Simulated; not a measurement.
# PtSe₂: absorption of a single sheet

A sheet of PtSe₂, a = 3.748 Å in the plane. Its cell was built from a single layer of PtTe₂, with all Te replaced by Se. The response was computed with PBEsol, for independent particles, on a mesh of 15 × 15 × 1 k-points, with Gaussian lines of 0.17 eV full width. The curve is for a free sheet in a vacuum, with light falling on it at a right angle.

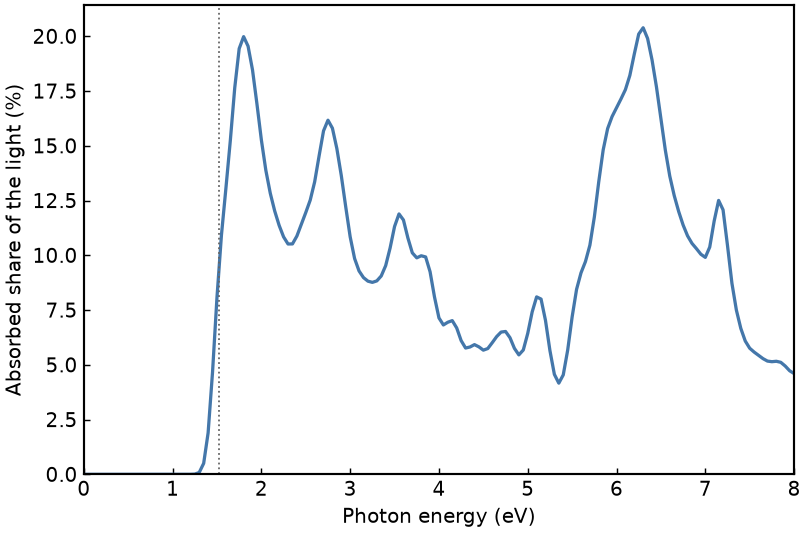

The dotted line marks the smallest vertical gap on the mesh, 1.52 eV. In the range drawn absorption is strongest at 6.3 eV, where the sheet takes up 20.4 % of the light. The first maximum lies at 1.8 eV with 20.0 %.

The attraction between electron and hole, which binds excitons especially strongly in sheets, is left out. Local fields are left out too. PBEsol as a rule gives too small a gap, while the missing spin–orbit coupling, sizeable for Pt, as a rule widens it.

Run time: 14 s on 4 threads of Intel Xeon Platinum 8559C (Emerald Rapids), shared host (SCF and optical response, PBEsol, PtSe2, 3 atoms, k-mesh 8×8×1, cutoff 420 eV, dense mesh 15×15×1).
